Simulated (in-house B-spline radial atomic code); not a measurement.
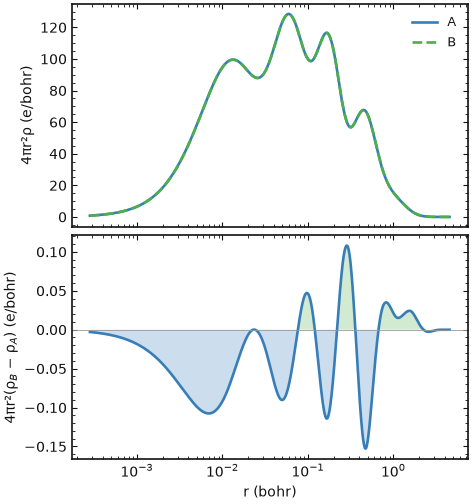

The lutetium ion Lu⁶⁺ in [Kr] 4d10 4f13 5s2 5p4 (open shells shared over both j by 2j + 1) was computed by two methods: BLYP; exchange-only LDA. Both runs are Dirac and spherical. Computed with an in-house B-spline radial code.

The plot shows both radial densities and the radial density of run B less that of run A; on the logarithmic r axis, areas aren't charges.

A is BLYP and B is exchange-only LDA.

Q: How do the two densities differ?

Answer: B holds 0.039 electrons more than A where the difference is positive (most at r = 0.28 bohr) and as many fewer where it is negative (most at r = 0.47 bohr), out of 65 electrons.

Time and hardware: two timed runs behind this took 1.9 s of wall time each, on one thread (processor not recorded).
